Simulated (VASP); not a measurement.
# Sound and unsound inputs on PbS, part 3 of 3

Which changes to a sound input spoil a run on PbS, which are harmless, and which give a warning? All runs use PBE. The start is a computed cell from the Materials Project.

VASP 6.6.1; PBE; plane waves and PAW (Pb_d, S).

So far. Step 2 (Reference run): The pressure is 0.81 GPa and the largest force 0.013 eV/Å, so the cell is not at a minimum at these settings. Step 3 (Self-consistent run (PBE), changed input): Against the reference run the energy at zero smearing moves by -0.12 meV an atom and the pressure by +0.03 GPa.

### Step 9. Full relaxation (PBE)

The start need not lie at this functional's minimum. ISIF = 3 frees volume, shape and positions, and EDIFFG sets the threshold on forces and stress at which the search stops.

File INCAR:

```
SYSTEM = PbS
PREC = Accurate
ENCUT = 400
EDIFF = 1E-06
NELM = 100
ISMEAR = -1
SIGMA = 0.05
LREAL = .FALSE.
ALGO = Normal
GGA = PE
NBANDS = 49
LORBIT = 11
LWAVE = .FALSE.
LCHARG = .FALSE.
KPAR = 8
IBRION = 2
NSW = 60
ISIF = 3
EDIFFG = -0.01
```

File POSCAR:

```
PbS
1.0
    8.4331939300      0.0000000000      0.0000000000
    0.0000000000      4.2305071600      0.0000000000
    0.0000000000      0.0000000000      5.9824948000
Pb S
4 4
Direct
    0.1237649400      0.7500000000      0.7500887600
    0.6237649400      0.7500000000      0.7499112400
    0.8762350600      0.2500000000      0.2499112400
    0.3762350600      0.2500000000      0.2500887600
    0.8747563400      0.2500000000      0.7509490300
    0.3747563400      0.2500000000      0.7490509700
    0.1252436600      0.7500000000      0.2490509700
    0.6252436600      0.7500000000      0.2509490300
```

File KPOINTS:

```
Automatic mesh
0
Gamma
3 6 5
0 0 0
```

Potentials, in the order of the species: Pb_d and S (PBE family, release 64).

Run with:

```bash
$ mpirun -np 8 vasp_std
```

The program printed:

```text
[... set-up lines as in an earlier step ...]
 entering main loop
       N       E                     dE             d eps       ncg     rms          rms(c)
[... 13 cycles as in an earlier step ...]
   1 F= -.35072654E+02 E0= -.35072631E+02  d E =-.350727E+02
 curvature:   0.00 expect dE= 0.000E+00 dE for cont linesearch  0.000E+00
 trial: gam= 0.00000 g(F)=  0.436E-04 g(S)=  0.217E-01 ort = 0.000E+00 (trialstep = 0.100E+01)
 search vector abs. value=  0.217E-01
 bond charge predicted
       N       E                     dE             d eps       ncg     rms          rms(c)
DAV:   1    -0.353551940616E+02   -0.28254E+00   -0.92772E+00  3015   0.321E+01    0.293E+00
DAV:   2    -0.351207148786E+02    0.23448E+00   -0.51438E-01  2923   0.736E+00    0.109E+00
DAV:   3    -0.350801869397E+02    0.40528E-01   -0.17806E-01  2964   0.415E+00    0.224E-01
DAV:   4    -0.350803312468E+02   -0.14431E-03   -0.69336E-03  2756   0.414E-01    0.822E-02
DAV:   5    -0.350802924986E+02    0.38748E-04   -0.67736E-04  3197   0.216E-01    0.712E-02
DAV:   6    -0.350802979531E+02   -0.54545E-05   -0.82480E-05  3078   0.612E-02    0.390E-02
DAV:   7    -0.350802857647E+02    0.12188E-04   -0.20899E-05  3146   0.250E-02    0.116E-02
DAV:   8    -0.350802890373E+02   -0.32725E-05   -0.26203E-06  2147   0.137E-02    0.575E-03
DAV:   9    -0.350802910137E+02   -0.19764E-05   -0.62475E-07  1576   0.679E-03    0.136E-03
DAV:  10    -0.350802909832E+02    0.30455E-07   -0.24184E-07  1516   0.431E-03
   2 F= -.35080291E+02 E0= -.35080277E+02  d E =-.763717E-02
[...]
3 F= -.35081043E+02 E0= -.35081027E+02  d E =-.838895E-02
[...]
4 F= -.35081040E+02 E0= -.35081024E+02  d E =-.838603E-02
 curvature:  -0.38 expect dE=-0.531E-04 dE for cont linesearch -0.177E-05
 ZBRENT: accuracy reached
 trial: gam=-0.00821 g(F)=  0.338E-04 g(S)=  0.105E-03 ort = 0.317E-03 (trialstep = 0.951E+00)
 search vector abs. value=  0.135E-03
 bond charge predicted
       N       E                     dE             d eps       ncg     rms          rms(c)
DAV:   1    -0.350813215275E+02   -0.28239E-03   -0.20606E-02  2479   0.712E-01    0.763E-02
DAV:   2    -0.350812354687E+02    0.86059E-04   -0.11317E-03  3647   0.268E-01    0.473E-02
DAV:   3    -0.350811356430E+02    0.99826E-04   -0.16020E-04  3343   0.113E-01    0.883E-03
DAV:   4    -0.350811398755E+02   -0.42324E-05   -0.52303E-05  2780   0.614E-02    0.457E-03
DAV:   5    -0.350811402267E+02   -0.35128E-06   -0.18168E-06  1742   0.135E-02
   5 F= -.35081140E+02 E0= -.35081124E+02  d E =-.100382E-03
 trial-energy change:   -0.000100  1 .order   -0.000101   -0.000129   -0.000073
 step:   2.1778(harm=  2.1778)  dis= 0.00116  next Energy=   -35.081188 (dE=-0.148E-03)
 reached required accuracy - stopping structural energy minimisation
```

Wall time 64 s (8 MPI ranks of Intel Xeon 6975P-C (Granite Rapids), shared host); peak memory 2.8 GiB.

Parts of OUTCAR (step 9):

```text
   NELECT =      80.0000    total number of electrons

 E-fermi :   5.5481

 k-point     1 :       0.0000    0.0000    0.0000
  band No.  band energies     occupation
    ...
     36       3.3605      2.00000
     37       3.5914      2.00000
     38       3.6038      2.00000
     39       4.5637      2.00000
     40       4.5856      2.00000
     41       6.8006      0.00000
     42       6.8071      0.00000
     43       7.8132      0.00000
     44       7.8146      0.00000
     45       9.3636      0.00000
    ...

  Total        0.0762178     -0.0191009      0.0028067      0.0000000      0.0000000      0.0000000
  in kB        0.5638849     -0.1413146      0.0207647      0.0000000      0.0000000      0.0000000
  external PRESSURE =       0.1477783 kB  Pullay stress =       0.0000000 kB

 POSITION                                       TOTAL-FORCE (eV/Angst)
 -----------------------------------------------------------------------------------
      1.05143      3.18838      4.50176         0.009792     -0.000000     -0.001193
      5.29520      3.18838      4.50102         0.009792      0.000000      0.001193
      7.43612      1.06279      1.50009        -0.009792      0.000000      0.001193
      3.19235      1.06279      1.50083        -0.009792     -0.000000     -0.001193
      7.42465      1.06279      4.50649         0.001980     -0.000000     -0.006174
      3.18087      1.06279      4.49629         0.001980      0.000000      0.006174
      1.06290      3.18838      1.49536        -0.001980      0.000000      0.006174
      5.30668      3.18838      1.50557        -0.001980     -0.000000     -0.006174
 -----------------------------------------------------------------------------------
    total drift:                                0.000000      0.000000     -0.000000

  FREE ENERGIE OF THE ION-ELECTRON SYSTEM (eV)
  ---------------------------------------------------
  free  energy   TOTEN  =       -35.0811402267 eV

  energy  without entropy=      -35.0811084804  energy(sigma->0) =      -35.08112435

[... 9 parts as in an earlier step ...]

[... 9 further parts left out ...]
```

The run keeps the 8 symmetry operations of its start, so it cannot find a distortion of lower symmetry.

Relaxation path:

| step | energy less that of the first step (eV) | largest force (eV/Å) | pressure (GPa) | volume (Å³) |
| --- | --- | --- | --- | --- |
| 1 | 0.0000 | 0.0128 | 0.81 | 213.44 |
| 2 | -0.0076 | 0.0098 | -0.25 | 217.62 |
| 3 | -0.0084 | 0.0114 | -0.01 | 216.65 |
| 4 | -0.0084 | 0.0112 | 0.00 | 216.59 |
| 5 | -0.0085 | 0.0099 | 0.01 | 216.56 |

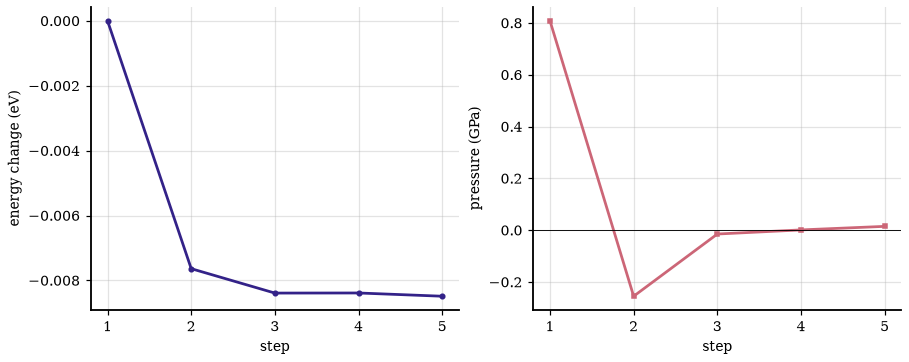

Energy and pressure along the relaxation.

| conventional cell, symmetrised | before | after | change |
| --- | --- | --- | --- |
| a (Å) | 8.433 | 8.488 | +0.6 % |
| b (Å) | 4.231 | 4.251 | +0.5 % |
| c (Å) | 5.982 | 6.002 | +0.3 % |
| volume (Å³/atom) | 26.68 | 27.07 | +1.5 % |

The relaxed structure:

```xyz
8
Lattice="8.4875 0.0000 0.0000 0.0000 4.2512 0.0000 0.0000 0.0000 6.0019" Properties=species:S:1:pos:R:3 pbc="T T T"
Pb    1.0514    3.1884    4.5018
Pb    5.2952    3.1884    4.5010
Pb    7.4361    1.0628    1.5001
Pb    3.1923    1.0628    1.5008
S     7.4246    1.0628    4.5065
S     3.1809    1.0628    4.4963
S     1.0629    3.1884    1.4954
S     5.3067    3.1884    1.5056
```

This step gave:

| Property | Result |
| --- | --- |
| free energy (TOTEN) | -35.08 eV |
| Fermi energy | 5.548 eV |
| pressure | 0.01478 GPa |
| SCF cycles over all ionic steps | 41 |
| gap on the k-mesh | 0.8448 eV |
| least direct gap on the k-mesh | 0.8452 eV |

It ends with a largest force of 0.010 eV/Å and a pressure of 0.01 GPa.

### Step 10. Side by side

| changed | job | ended | energy (meV/atom) | pressure (GPa) | volume (%) |
| --- | --- | --- | --- | --- | --- |
| ENCUT = 450 | single point | converged | -0.12 | +0.03 | - |
| ICHARG = 11 | single point | refused | - | - | - |
| k = 1×2×2 | single point | converged | +401.20 | +4.21 | - |
| PREC = Medium | relaxation | converged | - | - | +0.0 |
| NELM = 84, NSW = 1 | relaxation | not converged | - | - | - |
| AMIX = 0.6, ENCUT = 300 | single point | converged | +1.84 | -0.45 | - |

### Step 11. Outcome

| Property | Result |
| --- | --- |
| ENCUT = 450 (single point) | converged, -0.12 meV/atom |
| ICHARG = 11 (single point) | refused |
| k = 1×2×2 (single point) | converged, +401.20 meV/atom |
| PREC = Medium (relaxation) | converged, volume +0.0 % |
| NELM = 84, NSW = 1 (relaxation) | not converged |
| AMIX = 0.6, ENCUT = 300 (single point) | converged, +1.84 meV/atom |

In words: Changes that show themselves, by a stop, a warning or no convergence: ICHARG = 11; NELM = 84, NSW = 1 (where several settings stand together, the step names the one at fault, if it is known). Changes that converge quietly and move the result by over 10 meV an atom or 1 % in volume: k = 1×2×2. Changes with no effect beyond 1 meV an atom and 0.1 GPa here: ENCUT = 450. Differences of single points are from the reference run, and of volumes from the sound relaxation.

[Lines on the potential files, build, host, timing and source positions are cut from VASP's logs without a mark.]

[Logs are printed without paths, hosts, clocks, repeated set-up lines and the standing remarks that a program may print on its own settings, such as how far it seeks lower states.]

[Hosts, paths, dates, database ids (printed as entryN), source tags and the programs' standing remarks are cut or masked in the printed files.]

[A measured line is paired with the nearest computed mode of its activity, which favours agreement.]

[In band tables of VASP the shares of atoms and orbitals are scaled to a sum of 1 inside the atoms' spheres.]
